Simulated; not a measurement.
# Phonons of LaMg under compression and expansion

LaMg, cubic, space group Pm3̄m (No. 221); a = 3.908 Å. Phonons computed with PBEsol in the unnamed code at this volume V and at 0.97 and 1.03 V.

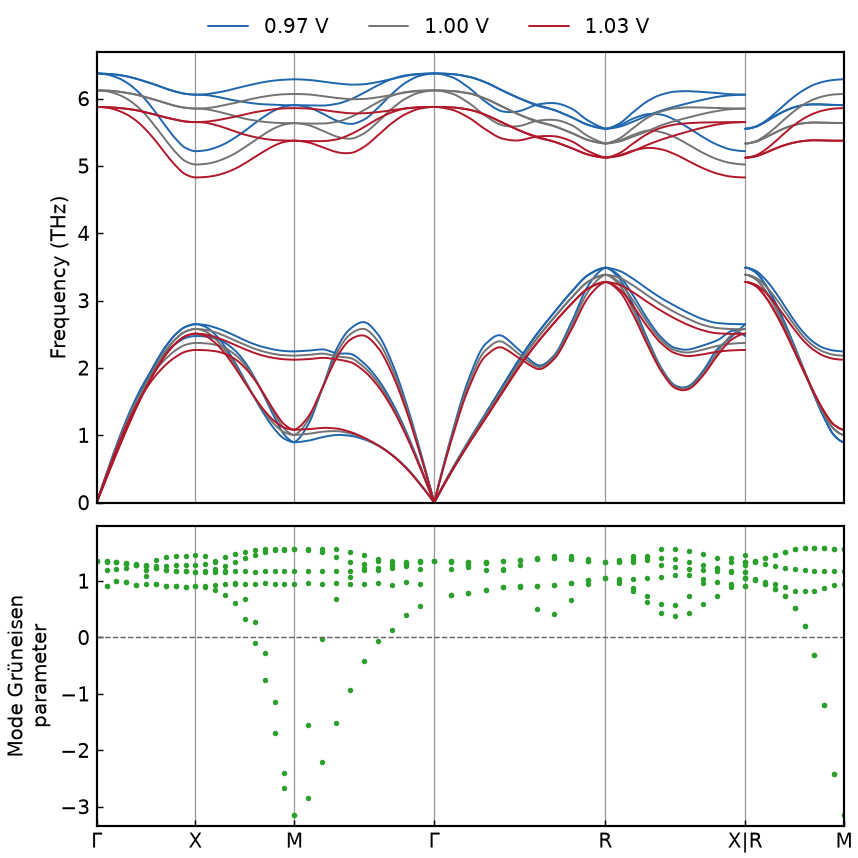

From 97 to 103 % of the volume the highest frequency goes from 6.37 THz to 5.88 THz. Not every branch softens on expansion: branch 1 between M and Γ, about 30 % of the way from M hardens. The lower panel gives the mode Grüneisen parameters, −d ln ω / d ln V, one dot for each branch and wavevector. Their median on this path is 1.18. The lowest, −3.1, is negative: that mode hardens when the crystal expands.

Measured cost of this study's runs, whether or not they are used above (unnamed code, PBEsol, LaMg, 2 atoms, cutoff 420 eV), all on 4 threads of Intel Xeon Platinum 8488C (Sapphire Rapids), shared host:

| run | k-mesh | q-mesh | runs | wall time |
| --- | --- | --- | --- | --- |
| SCF | 4×4×4 | – | 1 | 1.7 s |
| cell relaxation | 10×10×10 | – | 1 | 4.5 s |
| cell relaxation | 12×12×12 | – | 1 | 4 s |
| DFPT phonons | 12×12×12 | – | 1 | 15 s |
| DFPT phonons | 12×12×12 | 4×4×4 | 3 | 6.6 to 7.9 min each |
| SCF | 12×12×12 | – | 2 | 1.4 to 1.7 s each |
